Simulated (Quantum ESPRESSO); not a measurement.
# The band structure of CsPbCl₃

CsPbCl₃ (space group Pm3̄m, No. 221), with a = 5.605 Å. The plot shows bands taken from a PBE calculation by Quantum ESPRESSO (a plane-wave cutoff of 544 eV and 6 × 6 × 6 k-points). Zero is the top of the valence band.

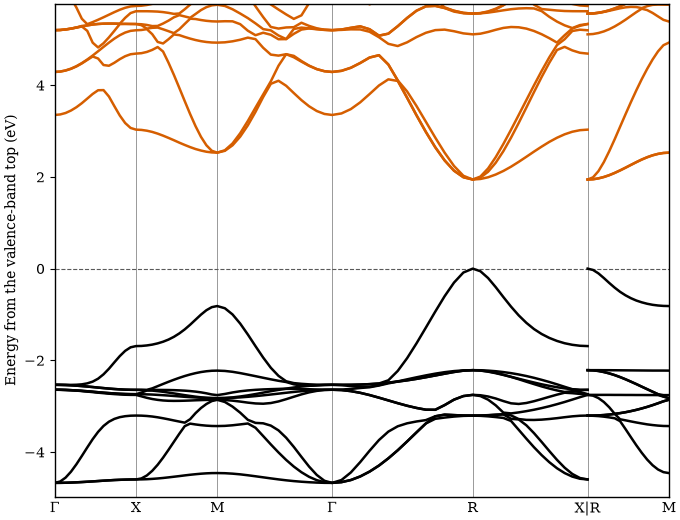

Both band edges lie at R on this path. The smallest gap on the path, 1.94 eV, is a vertical one to within 0.01 eV. The top valence bands (9 of them) reach down to −4.7 eV. PBE as a rule gives too small a gap, so the measured one is probably larger. Spin–orbit coupling is left out; with Pb in the crystal it would split and shift some of these bands, gaps included.

Wall times in the study that this comes from, which may hold more runs than are used here (Quantum ESPRESSO's pw.x, PBE, CsPbCl3, 5 atoms, cutoff 544.2 eV), all on 4 MPI ranks of Arm Neoverse V2, shared host:

| run | k-mesh | wall time |
| --- | --- | --- |
| SCF | 6×6×6 | 19 s |
| bands at fixed density | – | 1.9 min |

Each time is that of one step. Some steps read the files of earlier runs, which need not all be listed here.

[This study's Quantum ESPRESSO runs used version 7.5.]
